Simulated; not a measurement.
System: BaMg₂As₂, space group P-3m1 (No. 164).

Input of the run:
```
crystal:
  lattice:
    - [4.485834718, 0.0, 0.0]
    - [-2.242917359, 3.8848468229, 0.0]
    - [0.0, 0.0, 7.7562702116]
  atoms:
    - { symbol: Ba, position: [0.0, 0.0, 0.0] }
    - { symbol: Mg, position: [0.6666666667, 0.3333333333, 0.3774104072] }
    - { symbol: Mg, position: [0.3333333333, 0.6666666667, 0.6225895928] }
    - { symbol: As, position: [0.6666666667, 0.3333333333, 0.7257062272] }
    - { symbol: As, position: [0.3333333333, 0.6666666667, 0.2742937728] }
kpoints:
  mp_grid: { grid: [6, 6, 4] }
hamiltonian:
  xc: pbe
scf:
  occupations: { method: fixed }
dielectric: {}
```

Command:
```bash
dft run input.yaml --threads 4 --pin off --max-ram 5529MiB --backend cpu --events-out ev --progress --plain --runs-dir out
```

How it was computed, with an electronic-structure code: Born effective charges by linear response at the zone centre, in units of the proton charge, Cartesian axes of the given cell; DFT, PBE, plane waves, PAW. Level: PBE, no spin polarisation.

| setting | value |
| --- | --- |
| periodic directions | 3 |
| potentials | PAW |
| wave cutoff | 420 eV |
| k mesh | 6×6×4 |

What does the calculation give for the mean Born effective charge of each atom? The cases: Ba; Mg 1; Mg 2; As 1; As 2.

As 1 and As 2 share the largest size, 3.10 e, and the charges add up to 0.00 e. Ba is the most anisotropic: its diagonal components run from 2.44 to 3.35 e.

```json
{"atom": "Ba", "mean Born effective charge (e)": "2.74", "Born charge xx (e)": "2.436", "Born charge zz (e)": "3.355"}
{"atom": "Mg 1", "mean Born effective charge (e)": "1.73", "Born charge xx (e)": "1.794", "Born charge zz (e)": "1.604"}
{"atom": "Mg 2", "mean Born effective charge (e)": "1.73", "Born charge xx (e)": "1.794", "Born charge zz (e)": "1.604"}
{"atom": "As 1", "mean Born effective charge (e)": "-3.10", "Born charge xx (e)": "-3.012", "Born charge zz (e)": "-3.282"}
{"atom": "As 2", "mean Born effective charge (e)": "-3.10", "Born charge xx (e)": "-3.012", "Born charge zz (e)": "-3.282"}
```

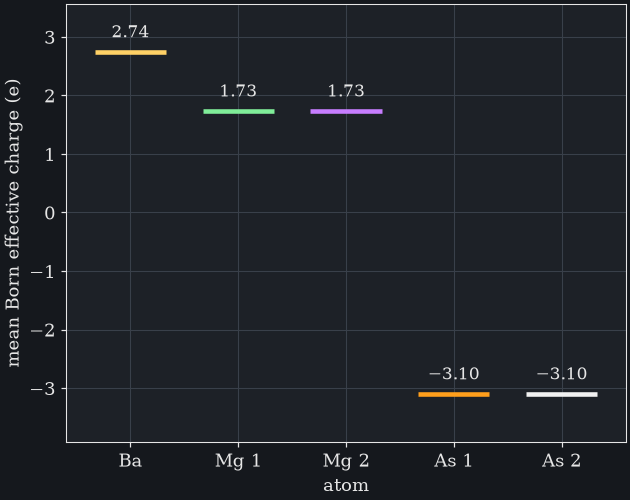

Cost: the run behind this (5 atoms in its input) took 67 s on 4 threads of Intel Xeon Platinum 8488C (Sapphire Rapids), with a peak memory of 2 GiB. The host was shared, and the program was a development build.
